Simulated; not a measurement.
**CoO: density, localisation and related maps**

Input file:

```
crystal:
  lattice:
    - [0.0, 2.1241477926, 2.2728381381]
    - [2.1241477926, 0.0, 2.2728381381]
    - [2.1241477926, 2.1241477926, 0.0]
  atoms:
    - { symbol: Co, position: [0.0, 0.0, 0.0], spin: 2.74 }
    - { symbol: O, position: [0.5, 0.5, 0.5], spin: 0.35 }
basis:
  ecutwfc: 520.0
kpoints:
  mp_grid: { grid: [18, 18, 18] }
hamiltonian:
  xc: pbe
  pseudopotentials: { kind: paw, paw: { folder: soft_1 } }
scf:
  occupations: { method: gaussian, width: 0.15 }
output:
  forces: true
  stress: true
  eigenvalues: true
  populations: true
  write_density: true
  write_potential: true
  elf: true
  volumetric_format: npy
magnetization:
  spin_polarized: true
```

Command:

```sh
dft run input.yaml --threads 2 --pin off --max-ram 4096MiB --backend cpu --events-out ev --progress --plain --runs-dir out
```

Below, planes, directions and counts refer to the conventional cell (a = 3.00 Å, b = 3.00 Å, c = 4.55 Å, α = 90.00°, β = 90.00°, γ = 90.00°).

Space group I4/mmm; a point of a scan over the structure, not its minimum; changed on purpose from its base cell (mode 6 frozen in at +0.000 Å, normal strain along z +0.0700); computed pressure about −10 GPa in this cell; the SCF solution may not be the lowest one; PAW files of the earlier set (soft_1); spin-polarised.

Computed with DFT PBE, scalar-relativistic, plane waves, PAW.

Core electrons are frozen (PAW), and the valence fields are smoothed inside the atomic spheres.

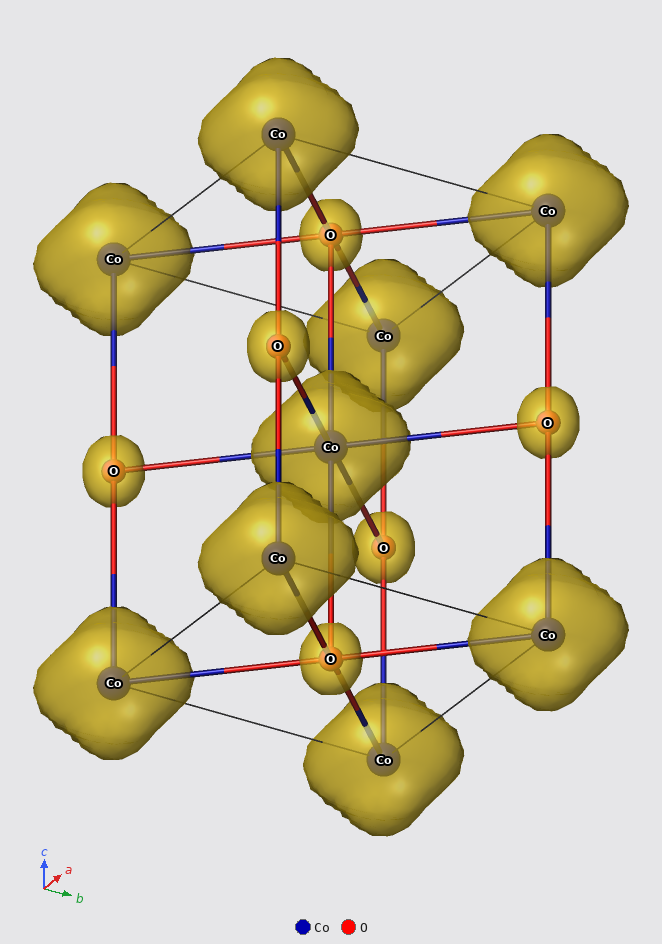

Figure 1. Isosurface of the magnetisation density (up minus down) at +0.4 e/Å³ (yellow), seen at an oblique angle. Sticks mark near contacts.

> Describe the spin distribution.

The spin density sits on Co: +2.5 μB (×2) in one cell of 4 atoms, with smaller moments on other sites: O (up to +0.32 μB): parallel moments (a ferromagnetic arrangement) in this solution. The cell of the calculation (2 atoms) carries 2.9 μB of net spin moment.

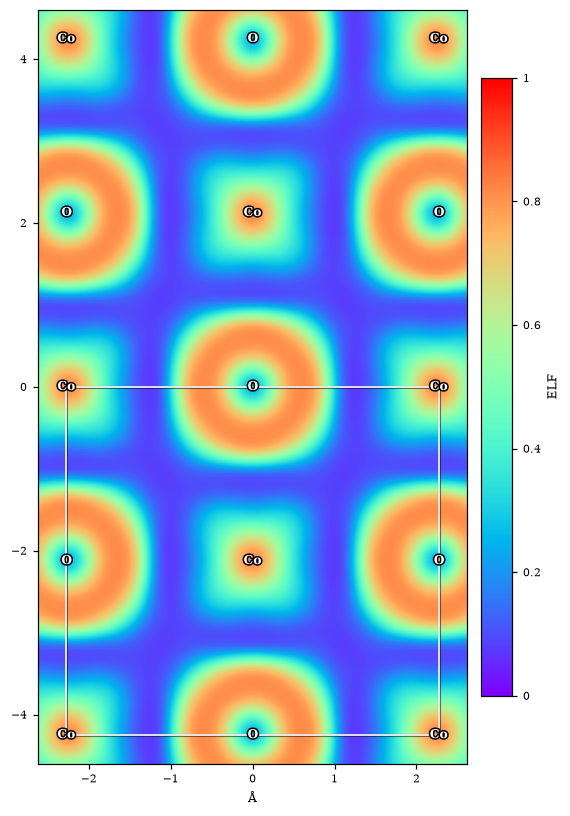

Figure 2. ELF on the (11̄0) plane of the conventional cell.

> What does the map show?

The section cuts through Co and O sites.
Co–O (2.12 Å): the ELF peaks at about 0.80 in the valence shell of O, 0.6 Å from its nucleus, and is about 0.15 at the midpoint (no shared electron pair shows on this line).
Co–O (2.27 Å): the ELF peaks at about 0.80 in the valence shell of O, 0.6 Å from its nucleus, and is about 0.10 at the midpoint: no localised pair shows between them.
The features right at Co lie inside the PAW spheres, where the map follows smoothed inner orbitals and isn't to be read closely.

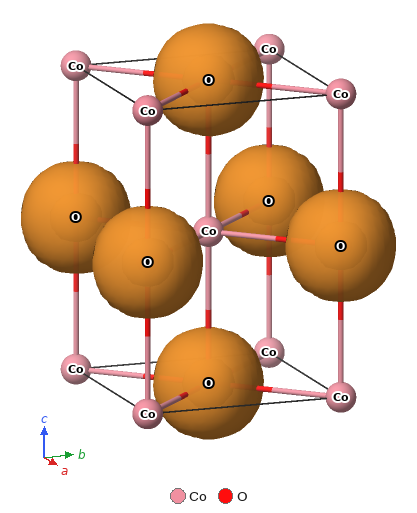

Figure 3. Isosurface of the electron localisation function at 0.7 (orange), seen slightly off an axis. Core shells and regions of very low density are left out. Sticks mark near contacts.

> Describe the localisation domains.

At this value the surface marks out two regions wrapped around O (the valence shell of each), counted in one cell of 4 atoms. Regions shared between cells count once.

The PBE single point behind this (2 atoms in its input) needed 44 s of wall time on 2 threads of Arm Neoverse N1, with a peak memory of 0.6 GiB. The host was shared, so the time is rough. The program was a development build.
